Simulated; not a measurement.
# Te2Mo (P6_3/mmc): from the cell to its phonons, part 2 of 2

Wanted: phonon frequencies of Te2Mo (P6_3/mmc) and what follows from them.

DFT PBE, scalar-relativistic, plane waves, PAW; PAW set soft_1.

So far. Step 4 (Tight relaxation): The largest force component left is 0.051 meV/Å and the pressure is 0.000 GPa, within the tolerances set. The cell now holds 28.00 Å³/atom. Step 5 (Zone-centre response): Before it was imposed, the acoustic sum rule was missed by 1.5e-4 eV/Å² and the charge sum rule by 0.017 e. Small misses are needed for a sound result but don't prove that mesh and cutoff are converged. The relaxed cell has a = 3.557, c = 15.336 Å (conventional setting).

In doubt: the program warns that the response may not be converged on this k-mesh (step 5), which bears on the force constants and all frequencies.

### 6. The dispersion

The mesh has a single point along some directions, so zone-edge points there are not solved. Linear response on a 3×3×1 q mesh gives force constants as far as a supercell of that size would, and the tensors from the zone-centre run are typed in so that the long-range dipole term is interpolated apart.

Input file input.yaml:

```yaml
crystal:
  lattice:
    - [3.5566440641, 0.0, 0.0]
    - [-1.7783220321, 3.0801441118, 0.0]
    - [0.0, 0.0, 15.3363111474]
  atoms:
    - { symbol: Te, position: [0.3333333333, 0.6666666667, 0.6321032567] }
    - { symbol: Te, position: [0.6666666667, 0.3333333333, 0.1321032567] }
    - { symbol: Te, position: [0.3333333333, 0.6666666667, 0.8678967433] }
    - { symbol: Te, position: [0.6666666667, 0.3333333333, 0.3678967433] }
    - { symbol: Mo, position: [0.3333333333, 0.6666666667, 0.25] }
    - { symbol: Mo, position: [0.6666666667, 0.3333333333, 0.75] }
kpoints:
  mp_grid: { grid: [9, 9, 2] }
hamiltonian:
  xc: pbe
  pseudopotentials: { kind: paw, paw: { folder: soft_1 } }
scf:
  occupations: { method: fixed }
output:
  eigenvalues: true
phonons:
  method: dfpt
  qmesh: [3, 3, 1]
  temperatures: { t_max: 1000, t_step: 50 }
  qpath:
    path:
      - [[0.0, 0.0, 0.0], [0.5, 0.0, 0.0], [0.33333333, 0.33333333, 0.0], [0.0, 0.0, 0.0], [0.0, 0.0, 0.5], [0.5, 0.0, 0.5], [0.33333333, 0.33333333, 0.5], [0.0, 0.0, 0.5]]
      - [[0.5, 0.0, 0.5], [0.5, 0.0, 0.0]]
      - [[0.33333333, 0.33333333, 0.5], [0.33333333, 0.33333333, 0.0]]
    npoints: 10
  non_analytic_term:
    high_frequency_dielectric_tensor: [[18.3191, 0.0, 0.0], [0.0, 18.3191, 0.0], [0.0, 0.0, 6.3546]]
    born_effective_charges:
      - { species: Te, tensor: [[1.5936, 0.0, 0.0], [0.0, 1.5936, 0.0], [0.0, 0.0, 0.4945]] }
      - { species: Te, tensor: [[1.5936, 0.0, 0.0], [0.0, 1.5936, 0.0], [0.0, 0.0, 0.4945]] }
      - { species: Te, tensor: [[1.5936, 0.0, 0.0], [0.0, 1.5936, 0.0], [0.0, 0.0, 0.4945]] }
      - { species: Te, tensor: [[1.5936, 0.0, 0.0], [0.0, 1.5936, 0.0], [0.0, 0.0, 0.4945]] }
      - { species: Mo, tensor: [[-3.1872, 0.0, 0.0], [0.0, -3.1872, 0.0], [0.0, 0.0, -0.9889]] }
      - { species: Mo, tensor: [[-3.1872, 0.0, 0.0], [0.0, -3.1872, 0.0], [0.0, 0.0, -0.9889]] }
    source: "zone-centre run at this cell"
```

Run with:

```sh
$ dft run input.yaml --threads 4 --pin off --max-ram 8192MiB --backend cpu --events-out ev --progress --plain --runs-dir out
```

The job ended after 8.2 min (4 threads of Intel Xeon at 2.50GHz (Skylake/Cascade Lake), shared host; peak memory 2.2 GiB).

Numbers from this step:

```
sum-rule residual before enforcement                       : 1.15e-4 eV/Å²
lowest frequency on the path                               : 0 cm⁻¹
highest frequency on the path or at a solved wavevector    : 283.4 cm⁻¹
mean frequency                                             : 152.3 cm⁻¹
Debye temperature (second moment)                          : 311 K
logarithmic mean frequency                                 : 133.8 cm⁻¹
lowest mode on the q mesh (acoustic modes at Γ apart)      : 10.66 cm⁻¹
zero-point energy per atom                                 : 28.32 meV
heat capacity at 300 K                                     : 23.67 J/(mol atoms K)
vibrational entropy at 300 K                               : 36.66 J/(mol atoms K)
edges of the widest gap between branches, on path and mesh : 167.8, 215.1 cm⁻¹
```

Frequencies (cm⁻¹) solved at each irreducible wavevector; negative means imaginary. Frequencies by wavevector, by row:

| q in reciprocal lattice units | star | mode 1 | mode 2 | mode 3 | mode 4 | mode 16 | mode 17 | mode 18 |
| --- | --- | --- | --- | --- | --- | --- | --- | --- |
| 0 0 0 | 1 | 0 | 0 | 0 | 10.7 | 229.2 | 281.1 | 283.4 |
| 0 0.3333 0 | 6 | 66.2 | 67.1 | 72.8 | 75.3 | 234.9 | 257 | 257.2 |
| 0.3333 0.3333 0 | 2 | 62 | 62 | 101.6 | 101.6 | 243.3 | 246 | 246.3 |

Interpolated from a 3×3×1 q mesh, with the LO-TO term (at Γ the limit along the path; where Γ stands inside the path, tables give the limit on arrival). The phonon branches at the labelled points (cm⁻¹):

| point | branch 1 | branch 2 | branch 3 | branch 4 | branch 15 | branch 16 | branch 17 | branch 18 |
| --- | --- | --- | --- | --- | --- | --- | --- | --- |
| Γ | 0 | 0 | 0 | 11 | 229 | 239 | 281 | 283 |
| M | 76 | 76 | 96 | 98 | 232 | 232 | 249 | 250 |
| K | 62 | 62 | 102 | 102 | 243 | 243 | 246 | 246 |
| Γ | 0 | 0 | 0 | 11 | 229 | 239 | 281 | 283 |
| A | 8 | 8 | 8 | 8 | 229 | 229 | 283 | 283 |
| L | 76 | 76 | 97 | 97 | 232 | 232 | 249 | 249 |
| H | 62 | 62 | 102 | 102 | 243 | 243 | 246 | 246 |
| A | 8 | 8 | 8 | 8 | 229 | 229 | 283 | 283 |
| jump to L | 76 | 76 | 97 | 97 | 232 | 232 | 249 | 249 |
| M | 76 | 76 | 96 | 98 | 232 | 232 | 249 | 250 |
| jump to H | 62 | 62 | 102 | 102 | 243 | 243 | 246 | 246 |
| K | 62 | 62 | 102 | 102 | 243 | 243 | 246 | 246 |

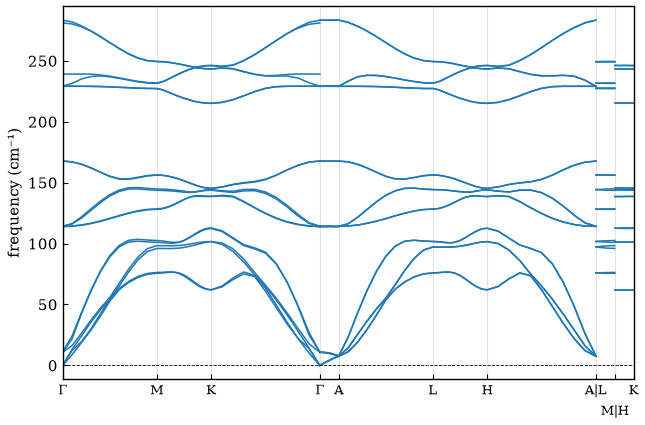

Phonon branches along the path.

The phonon density of states has structure finer than the step of the table below, so its rows give means over 20 cm⁻¹, whole bins alone (the curve runs from 2.5 to 282 cm⁻¹). Peaks (cm⁻¹: height): 72.5: 0.147, 97.5: 0.162, 142.5: 0.264, 152.5: 0.227, 227.5: 0.235, 237.5: 0.253, 247.5: 0.129.

Tetrahedra on a 21×21×4 mesh, mean over bins of 5 cm-1. Interpolated from a 3×3×1 q mesh. Phonon density of states against wavenumber; means over each step:

| wavenumber (cm⁻¹) | phonon density of states (1/cm⁻¹/cell) |
| --- | --- |
| 20 | 0.0141 |
| 40 | 0.0270 |
| 60 | 0.0603 |
| 80 | 0.0888 |
| 100 | 0.106 |
| 120 | 0.0742 |
| 140 | 0.152 |
| 160 | 0.0760 |
| 180 | 9.0e-4 |
| 200 | 0 |
| 220 | 0.0888 |
| 240 | 0.142 |
| 260 | 0.0547 |

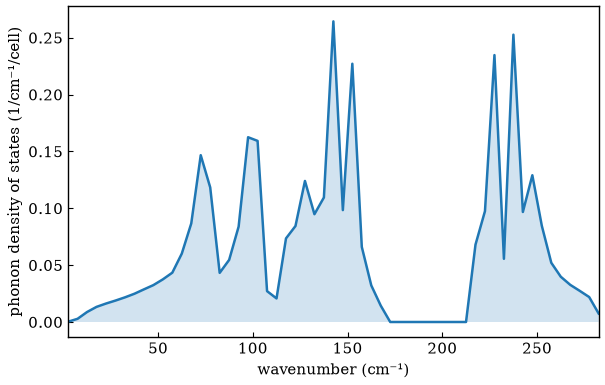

Phonon density of states, plotted against wavenumber.

The partial phonon density of states has structure finer than the step of the table below, so its rows give means over 20 cm⁻¹, whole bins alone (the curve runs from -10 to 302 cm⁻¹). Peaks (cm⁻¹: height): Mo 74.3: 0.0474, 99.8: 0.0454, 227.3: 0.143, 237.1: 0.168; Te 74.3: 0.119, 99.8: 0.147, 143.0: 0.246, 152.8: 0.197, 237.1: 0.054.

Phonopy on the run's constants, 19x19x5 mesh, Gaussian sigma 2.2 cm-1. Interpolated from a 3×3×1 q mesh. Partial phonon density of states against wavenumber; means over each step; values in 1/cm⁻¹/cell:

| wavenumber (cm⁻¹) | Mo | Te |
| --- | --- | --- |
| 0 | 3.3e-4 | 9.0e-4 |
| 20 | 0.00385 | 0.0108 |
| 40 | 0.00661 | 0.0199 |
| 60 | 0.0153 | 0.0421 |
| 80 | 0.0236 | 0.0663 |
| 100 | 0.0242 | 0.0831 |
| 120 | 5.7e-4 | 0.0742 |
| 140 | 4.0e-4 | 0.149 |
| 160 | 5.2e-4 | 0.0780 |
| 180 | 1.0e-6 | 3.4e-4 |
| 200 | 3.5e-5 | 2.6e-5 |
| 220 | 0.0602 | 0.0283 |
| 240 | 0.111 | 0.0320 |
| 260 | 0.0423 | 0.0114 |
| 280 | 0.0108 | 0.00372 |

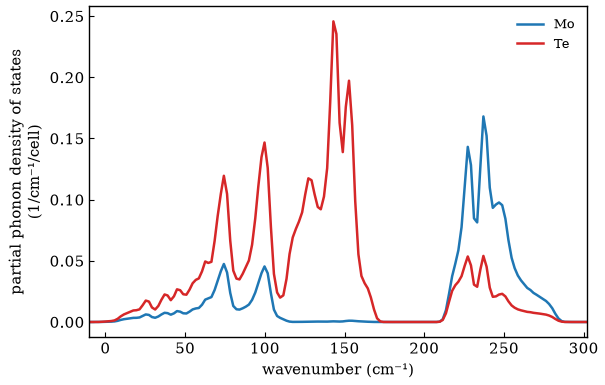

Partial phonon density of states against wavenumber.

Harmonic thermodynamic functions per atom, from the density of states. Interpolated from a 3×3×1 q mesh. Thermodynamic functions, by row:

| T (K) | F_vib (meV/atom) | S (J/mol-atom/K) | C_V (J/mol-atom/K) |
| --- | --- | --- | --- |
| 0 | 28.32 | 0 | 0 |
| 50 | 27.5 | 4.751 | 8.506 |
| 100 | 22.75 | 13.54 | 16.8 |
| 200 | 1.08 | 27.32 | 22.25 |
| 300 | -32.36 | 36.66 | 23.67 |
| 400 | -74.09 | 43.56 | 24.21 |
| 500 | -122.2 | 48.99 | 24.47 |
| 600 | -175.3 | 53.47 | 24.61 |
| 700 | -232.8 | 57.27 | 24.7 |
| 800 | -293.9 | 60.57 | 24.75 |
| 900 | -358.2 | 63.49 | 24.79 |
| 1000 | -425.4 | 66.1 | 24.82 |

Harmonic mean-square displacement, third of the trace. Interpolated from a 3×3×1 q mesh. Mean square displacements, by row:

| T (K) | Te1 U_eq (Å²) | Te2 U_eq (Å²) | Te3 U_eq (Å²) | Te4 U_eq (Å²) | Mo5 U_eq (Å²) | Mo6 U_eq (Å²) |
| --- | --- | --- | --- | --- | --- | --- |
| 0 | 0.00132 | 0.00132 | 0.00132 | 0.00132 | 0.00126 | 0.00126 |
| 100 | 0.00366 | 0.00366 | 0.00366 | 0.00366 | 0.00336 | 0.00336 |
| 300 | 0.01018 | 0.01018 | 0.01018 | 0.01018 | 0.00911 | 0.00911 |
| 600 | 0.02021 | 0.02021 | 0.02021 | 0.02021 | 0.01802 | 0.01802 |

Symmetry leaves 3 wavevectors to solve. The lowest mode among them, the acoustic zeros apart, lies at Γ and is real, 10.7 cm⁻¹.

### 7. Summary of results

* space group after relaxation (within 0.01 Å): P6_3/mmc
* volume per atom: 28.0 Å³
* gap on the k-mesh: 1.03 eV
* highest optical mode at the zone centre (no LO-TO term): 283 cm⁻¹
* top of the zone-centre spectrum with the field: 283 cm⁻¹
* lowest optical zone-centre mode: 10.7 cm⁻¹
* mean high-frequency dielectric constant: 14.3
* mean static dielectric constant: 15.4
* largest Born charge (third of the trace): -2.45 e
* lowest mode on the q mesh (acoustic modes at Γ apart): 10.7 cm⁻¹
* highest frequency on the path or at a solved wavevector: 283 cm⁻¹
* zero-point energy per atom: 28.3 meV
* heat capacity at 300 K: 23.7 J/(mol atoms K)
* vibrational entropy at 300 K: 36.7 J/(mol atoms K)
* Debye temperature (second moment): 311 K
* imaginary modes on the 3×3×1 q mesh: none

**Reading.** The structure is a minimum as far as tested: no mode is imaginary at the 3 irreducible wavevectors of the 3×3×1 mesh, and the softest away from the acoustic zeros lies at 11 cm⁻¹. Without the field, the optical modes at Γ span 11 to 283 cm⁻¹. The highest mode in this list at Γ, 283.4 cm⁻¹, is mostly motion of Mo (73 % of the kinetic energy). The macroscopic field leaves the top of the zone-centre spectrum where it is. Lattice motion raises the mean dielectric constant from 14.33 to 15.45. The strongest infrared line is at 229 cm⁻¹. On the path and the mesh, the widest gap between branches runs from 168 to 215 cm⁻¹. With the field response the log warns that the k mesh is coarse for the force constants too, so the frequencies may not be converged. The program warns that the interpolation holds no quadrupole term, so branches close to Γ can be off in this crystal. An optical mode within 15 cm⁻¹ of zero is at the mercy of small errors in the force constants, and even its sign is uncertain. Spin-orbit coupling is left out, which can matter for the heavy elements here. These are harmonic frequencies at zero temperature: anharmonic shifts, linewidths and thermal expansion are left out.

Comparison with the measured values:

| quantity | measured | PBE, PAW; PAW set soft_1 |
| --- | --- | --- |
| lattice constant a (Å) | 3.52085 | 3.557 (+1.0 %) |
| lattice constant c (Å) | 13.9664 | 15.336 (+9.8 %) |
| band gap (least gap) (eV) | 0.96 | 1.03 (+0.07 eV) |

Measured values from arxiv:1705.00651 (2017) and arxiv:1407.1219 (2014).

Verdict: The lattice constant a is off by +1.0 %: fair agreement. The lattice constant c is off by +9.8 %: a clear miss. The band gap is off by +0.07 eV. Spin-orbit coupling, left out here, can change the gap with such heavy elements. Zero-point and thermal motion shift the measured gap. The grades are ours: good and fair within 0.7 and 1.5 % for the lattice constant a and 0.8 and 2 % for the lattice constant c. Zero-point motion and thermal expansion are not in the computed lattice constants. As a rule both would widen the computed cell, so the excess over experiment is if anything larger than shown.

[Logs are printed without paths, hosts, clocks, repeated set-up lines and the standing remarks that a program may print on its own settings, such as how far it seeks lower states.]

[Hosts, paths, dates, database ids (printed as entryN), source tags and the programs' standing remarks are cut or masked in the printed files.]
